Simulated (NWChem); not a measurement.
**CAM-B3LYP/jun-cc-pV(D+d)Z run of SiH3Cl (chlorosilane)**

Aim: the vertical ionisation energy of SiH3Cl (chlorosilane) at CAM-B3LYP/jun-cc-pV(D+d)Z, from 2 runs. 

The calculation is run with NWChem 7.3.0.

**What was measured.**

NIST CCCBDB quotes, for the gas: dipole moment 1.31 D.

How close the calculation comes is told below.

### Step 1. The molecule

SiH3Cl has 5 atoms, charge 0, and is taken as a singlet. As SMILES, `[SiH3]Cl`. The shape is that of a PBE0-D4/def2-TZVP optimisation.

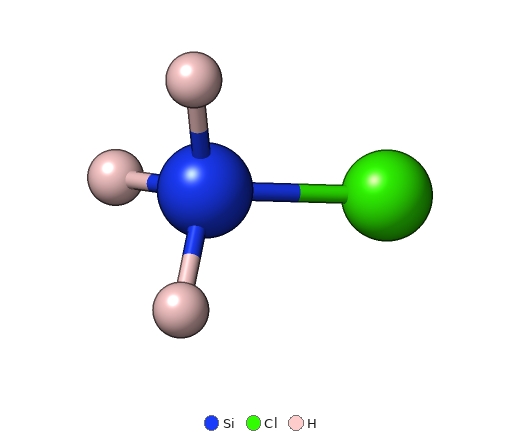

The structure, seen from a chosen angle (silicon blue, chlorine green, hydrogen pink).

### Step 2. A single-point energy at CAM-B3LYP/jun-cc-pV(D+d)Z

Contents of mol.nw:

```
START mol
TITLE "ClH3Si CAM-B3LYP"
memory total 2200 mb

GEOMETRY noautosym nocenter noautoz
   Si      -0.112000       0.018600      -0.030900
   Cl       1.838300      -0.513500       0.329900
   H       -0.950900      -0.488300       1.079100
   H       -0.534700      -0.585700      -1.314900
   H       -0.190800       1.495400      -0.104700
END

BASIS spherical bse
   * library "jun-cc-pV(D+d)Z"
END

DFT
   xc xcamb88 1.00 lyp 0.81 vwn_5 0.19 hfexch 1.00
   cam 0.33 cam_alpha 0.19 cam_beta 0.46
   grid fine
   convergence energy 1e-08
   direct
   iterations 100
   mulliken
   noprint "final vectors analysis"
END

TASK dft energy
```

On the command line:

```sh
$ nwchem mol.nw > mol.out
```

Log:

```text
[...]
          Wavefunction type:  closed shell.
          No. of atoms     :     5
          No. of electrons :    34
[...]
          Charge           :     0
          Spin multiplicity:     1
[...]
          AO basis - number of functions:    69
[...]
              XC Information
              --------------
                     Hartree-Fock (Exact) Exchange  1.000
                   CAM-Becke88 Exchange Functional  1.000
                      VWN V Correlation Functional  0.190 local
              Lee-Yang-Parr Correlation Functional  0.810
[...]
 d= 0,ls=0.0,diis     1   -751.5284254171 -8.38D+02  6.99D-03  2.20D-01     8.7
[...]
 d= 0,ls=0.0,diis     8   -751.5551124374 -8.91D-10  3.01D-07  6.56D-11    58.5
         Total DFT energy =     -751.555112437426
      One electron energy =    -1210.058466392969
           Coulomb energy =      422.473722182675
    Exchange-Corr. energy =      -50.307592697381
 Nuclear repulsion energy =       86.337224470250
[...]
      Total Density - Mulliken Population Analysis
     ---------------------------------------------
    Atom       Charge   Shell Charges
 -----------   ------   -------------------------------------------------------
    1 Si  14    13.67   2.00  2.03  0.78  0.40  0.03  6.01  1.47  0.64  0.01  0.01  0.28
    2 Cl  17    17.18   2.00  2.03  0.95  0.92  0.02  6.00  3.12  2.05  0.06  0.00  0.02
    3 H    1     1.05   0.73  0.31  0.01
    4 H    1     1.05   0.73  0.31  0.01
    5 H    1     1.05   0.73  0.31  0.01
[...]
```

Run time: 59 s. Hardware: 1 thread of Intel Xeon Platinum 8175M at 2.50GHz (Skylake/Cascade Lake), shared host; peak memory 0.11 GiB.

### Step 3. The doublet cation, same level

Contents of input.nw:

```
start input
memory stack 880 mb heap 220 mb global 1100 mb
charge 1
geometry noautosym nocenter noautoz
   Si   -0.112000    0.018600   -0.030900
   Cl    1.838300   -0.513500    0.329900
   H    -0.950900   -0.488300    1.079100
   H    -0.534700   -0.585700   -1.314900
   H    -0.190800    1.495400   -0.104700
end
basis "ao basis" spherical bse
   * library "jun-cc-pV(D+d)Z"
end
dft
   xc xcamb88 1.00 lyp 0.81 vwn_5 0.19 hfexch 1.00
   cam 0.33 cam_alpha 0.19 cam_beta 0.46
   mult 2
   grid fine
   convergence energy 1e-08
   direct
   iterations 100
   mulliken
   print low
end
task dft
```

On the command line:

```sh
$ nwchem input.nw > input.out
```

Log:

```text
[...]
 d= 0,ls=0.0,diis     1   -750.9389792473 -8.37D+02  9.65D-03  3.74D-01     9.2
[...]
 d= 0,ls=0.0,diis    13   -751.1274580652 -1.50D-09  2.32D-07  1.19D-10    99.6
[...]
         Total DFT energy =     -751.127458065240
      One electron energy =    -1200.502265894989
           Coulomb energy =      412.998162845189
    Exchange-Corr. energy =      -49.960579485689
 Nuclear repulsion energy =       86.337224470250
[...]
      Total Density - Mulliken Population Analysis
     ---------------------------------------------
    Atom       Charge   Shell Charges
 -----------   ------   -------------------------------------------------------
    1 Si  14    13.70   2.00  2.03  0.83  0.43  0.01  6.01  1.50  0.63 -0.01  0.01  0.24
    2 Cl  17    16.62   2.00  2.03  1.01  0.90 -0.02  6.00  3.02  1.68 -0.03  0.00  0.03
    3 H    1     0.86   0.66  0.18  0.01
    4 H    1     0.92   0.69  0.21  0.01
    5 H    1     0.91   0.69  0.21  0.01
[...]
      <S2> =      0.7594 (Exact =     0.7500)
[...]
```

Wall time 1.7 min (1 thread of Intel Xeon Platinum 8175M at 2.50GHz (Skylake/Cascade Lake), shared host); peak memory 0.11 GiB.

### Step 4. Outcome

Level: CAM-B3LYP/jun-cc-pV(D+d)Z.

| quantity | value |
| --- | --- |
| singlet SiH3Cl: total energy | -751.55511 Eh |
| singlet SiH3Cl: dipole moment | 1.52 D |
| doublet cation: total energy | -751.12746 Eh |
| doublet cation: ⟨S²⟩ | 0.759 |
| vertical ionisation energy (to the doublet cation) | 11.637 eV |

What this shows: Removing an electron at fixed nuclei costs 11.64 eV (268 kcal/mol). At CAM-B3LYP/jun-cc-pV(D+d)Z: The measured dipole moment is 1.31 D (NIST CCCBDB); the computed value is 0.21 D (16 %) too high.
